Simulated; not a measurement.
# How fast a defect catches an electron: V_O(2) in Li₃VO₄

An O vacancy (V_O(2)) in Li₃VO₄ (Pmn2₁), in a supercell of 64 atoms. It takes up an electron and goes from charge +1 to 0, without light: the energy goes into the lattice (LDA curves).

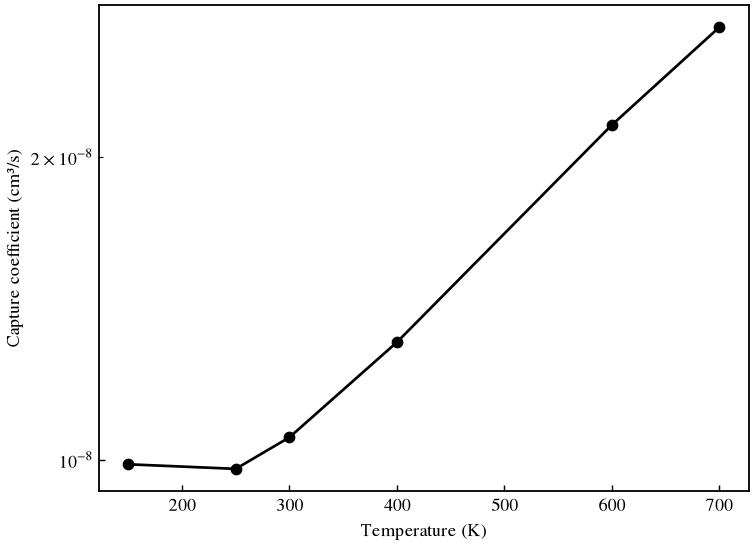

At 300 K the coefficient is 1.1 × 10⁻⁸ cm³/s. With 1 × 10¹⁷ such defects per cm³ a free electron would last about 9.5 × 10⁻¹⁰ s if nothing else caught it; capture with light isn't counted. From 150 to 700 K it changes by a factor of 2.7, upwards, as is usual for capture by vibrations. The rate allows for one effective coordinate of the defect and for a long-range polar vibration of the host, which can carry much of it. In LDA each capture sets 1.45 eV free, which goes into vibrations; as the gap is too small there, the true figure may well be larger. Such rates depend exponentially on the curves, so errors of a power of ten or more are common, and a semilocal functional misplaces the level. Whether Li₃VO₄ takes this structure at room conditions isn't tested here.

Unless a measurement is named, the values are calculated.

Measured cost of this study's runs, whether or not they are used above, all on 4 threads of Arm Neoverse V1, shared host:

| run | level | formula | atoms | charge | k-mesh | cutoff | runs | wall time |
| --- | --- | --- | --- | --- | --- | --- | --- | --- |
| relaxation of atoms | LDA, spin-polarised | Li24V8O31 | 63 | +1 | 1×1×1 | 420 eV | 1 | 66 s |
| relaxation of atoms | LDA | Li24V8O31 | 63 | 0 | 1×1×1 | 420 eV | 1 | 29 s |
| relaxation of atoms | LDA | Li3VO4 | 64 | 0 | 1×1×1 | 420 eV | 1 | 17 s |
| SCF and fields at the nuclei | LDA, spin-polarised | Li24V8O31 | 63 | +1 | 1×1×1 | 420 eV | 1 | 28 s |
| SCF | LDA | Li24V8O31 | 63 | 0 | 1×1×1 | 420 eV | 2 | 8.5 to 8.7 s each |
| SCF | LDA | Li3VO4 | 64 | 0 | 1×1×1 | 420 eV | 1 | 10 s |
| SCF and bands | LDA | Li3VO4 | 16 | 0 | 5×5×6 | 420 eV | 2 | 53 to 71 s each |
| SCF, from a saved state | LDA, spin-polarised | Li24V8O31 | 63 | +1 | 1×1×1 | 420 eV | 9 | 7.8 to 18 s each |
| SCF, from a saved state | LDA | Li24V8O31 | 63 | 0 | 1×1×1 | 420 eV | 9 | 2.9 to 8.2 s each |
| SCF | LDA | Li24V8O31 | 63 | 0 | 1×1×1 | 820 eV | 1 | 27 s |
| SCF, from a saved state | LDA | Li24V8O31 | 63 | 0 | 1×1×1 | 820 eV | 4 | 21 to 22 s each |
| SCF and states at listed k-points, from a saved state | LDA | Li3VO4 | 16 | 0 | 5×5×6 | 420 eV | 1 | 8 s |
| capture-carriers (post-processing) | LDA | Li24V8O31 | 63 | 0 | – | – | 1 | 0.5 s |

Each time is that of one step. Some steps read the files of earlier runs, which need not all be listed here.
